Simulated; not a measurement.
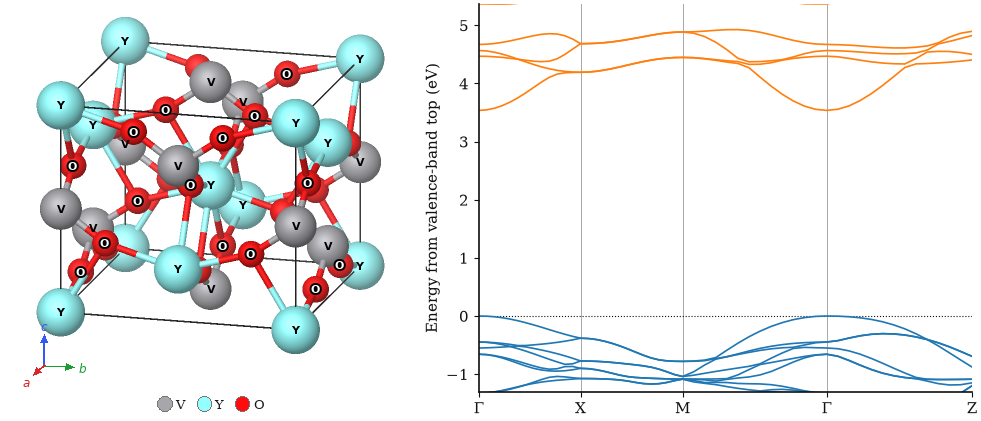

Simulated data, not a measurement (program: the program).

Band structure, beside the structure. Energies are counted from the top of the valence band.

Input of the run:

```
crystal:
  lattice:
    - [-3.58275172, 3.58275172, 3.163923]
    - [3.58275172, -3.58275172, 3.163923]
    - [3.58275172, 3.58275172, -3.163923]
  atoms:
    - { symbol: V, position: [0.5, 0.5, 0.0] }
    - { symbol: V, position: [0.25, 0.75, 0.5] }
    - { symbol: "Y", position: [0.0, 0.0, 0.0] }
    - { symbol: "Y", position: [0.75, 0.25, 0.5] }
    - { symbol: O, position: [0.54, 0.35, 0.19] }
    - { symbol: O, position: [0.1, 0.41, 0.31] }
    - { symbol: O, position: [0.16, 0.35, 0.81] }
    - { symbol: O, position: [0.1, 0.79, 0.69] }
    - { symbol: O, position: [0.21, 0.9, 0.31] }
    - { symbol: O, position: [0.65, 0.46, 0.81] }
    - { symbol: O, position: [0.59, 0.9, 0.69] }
    - { symbol: O, position: [0.65, 0.84, 0.19] }
  symmetry: { tolerance: 0.0003 }
kpoints:
  mp_grid: { grid: [6, 6, 5], shift: [0, 0, 0] }
  band_path:
    path:
      - [0.0, 0.0, 0.0]
      - [0.0, 0.0, 0.5]
      - [-0.5, 0.5, 0.5]
      - [0.0, 0.0, 0.0]
      - [0.44496578, 0.44496578, -0.44496578]
    npoints: 13
magnetization:
  spin_polarized: false
scf:
  occupations: { method: fermi_dirac }
  lower_state_search: "off"
  max_iter: 200
hamiltonian:
  pseudopotentials: { kind: paw }
  xc: r2scan
basis:
  ecutwfc: 500
  fft_grid_basis: typed
output:
  forces: true
  stress: true
  eigenvalues: true
  bader: true
  populations: true
  elf: true
  write_potential: true
  volumetric_format: npy
  dos:
    e_range: [-12, 8]
    de: 0.05
    projected: { site_lists: { O: [O], V: [V], "Y": ["Y"] } }
checkpoint:
  read: saved_state
```

What does the band structure say about the gap?

A wide-gap semiconductor or insulator. The gap along this path is 3.54 eV and direct: both edges lie at Γ.

How many bands meet at the valence-band top?

The top valence level at Γ is a single band, not degenerate (spin aside).

What are the direct gaps at Z, M and X?

The direct gaps are 5.10 eV at Z, 5.23 eV at M and 4.57 eV at X.

How much do the top valence band and the lowest conduction band disperse along the path?

The top valence band spans 0.8 eV and the lowest conduction band 0.9 eV.

The atoms aren't at rest in this cell (largest force 2.7 eV/Å), so the relaxed material can differ.

Timing: the run behind this (12 atoms in its input) needed 2.5 min of wall time on one thread (processor not recorded). The program was a development build.
